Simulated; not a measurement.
# Charge states of H_i in GaP

An H interstitial, placed behind a P atom, on its antibonding side (H_i) in GaP (F4̄3m), in a supercell of 54 atoms, by HSE06, at geometries from r²SCAN. Formation energies are given with chemical potentials of the pure elements. The solid line is the lowest formation energy, dotted lines continue each charge state, and the slope is the charge.

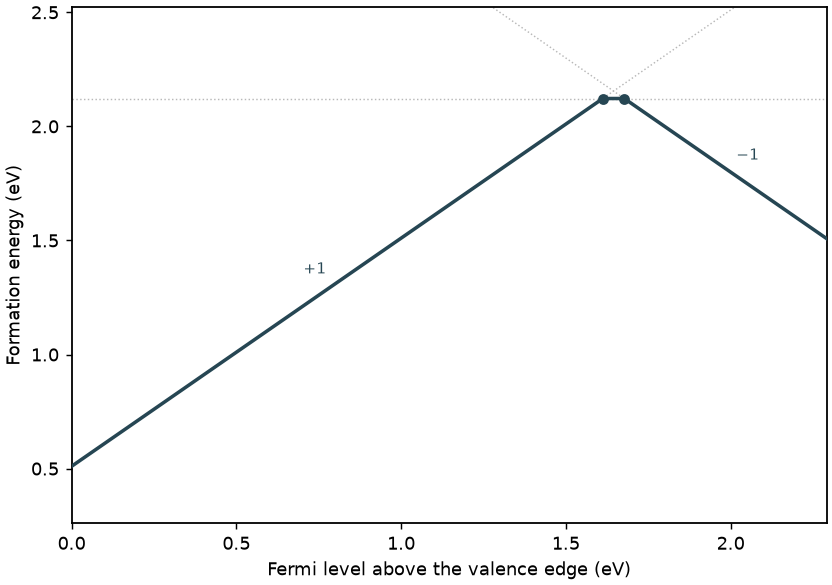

From the valence edge to the conduction edge the lowest charge state goes +1 → 0 → −1. The transition levels are ε(+1/0) = 1.61 eV and ε(0/−1) = 1.68 eV, counted from the valence edge. The range of 0 is narrower than the shift that the finite-size corrections give these levels, so it is uncertain.

| charge state | formation energy at the valence edge (eV) | at the conduction edge (eV) |
| --- | --- | --- |
| +1 | 0.51 | 2.80 |
| 0 | 2.12 | 2.12 |
| −1 | 3.80 | 1.51 |

Charge states from +1 to −1 were run. Only this site was run; in some charge states another one may be lower. The corrections for finite cell size reach 0.17 eV. The gap is 2.29 eV in HSE06. H is taken from the pure element. If one of its compounds is more stable under these conditions, the defect costs more, by the same amount in every charge state.

Unless a measurement is named, the values are calculated.

Measured cost of this study's runs, whether or not they are used above, on shared hosts:

| run | level | formula | atoms | charge | k-mesh | cutoff | hardware | wall time |
| --- | --- | --- | --- | --- | --- | --- | --- | --- |
| SCF | HSE06 | Ga27P27H | 55 | -1 | 2×2×2 | 420 eV | 1 × NVIDIA GB200 (shared by up to 2 runs) with 32 threads of Arm Neoverse V2 | 24 s |
| SCF and fields at the nuclei | HSE06, spin-polarised | Ga27P27H | 55 | 0 | 2×2×2 | 420 eV | 1 × NVIDIA GB200 (shared by up to 2 runs) with 32 threads of Arm Neoverse V2 | 60 s |
| SCF | HSE06 | Ga27P27H | 55 | +1 | 2×2×2 | 420 eV | 1 × NVIDIA GB200 (shared by up to 2 runs) with 32 threads of Arm Neoverse V2 | 21 s |
| SCF | HSE06 | GaP | 54 | 0 | 2×2×2 | 420 eV | 1 × NVIDIA GB200 (shared by up to 2 runs) with 32 threads of Arm Neoverse V2 | 12 s |
| SCF | HSE06 | GaP | 2 | 0 | 6×6×6 | 420 eV | 1 × NVIDIA GB200 (shared by up to 2 runs) with 32 threads of Arm Neoverse V2 | 3.7 s |
| place-levels (post-processing) | HSE06 | Ga27P27H | 55 | 0 | – | – | 32 threads of Arm Neoverse V2 | 0.19 s |

Each time is that of one step. Some steps read the files of earlier runs, which need not all be listed here.
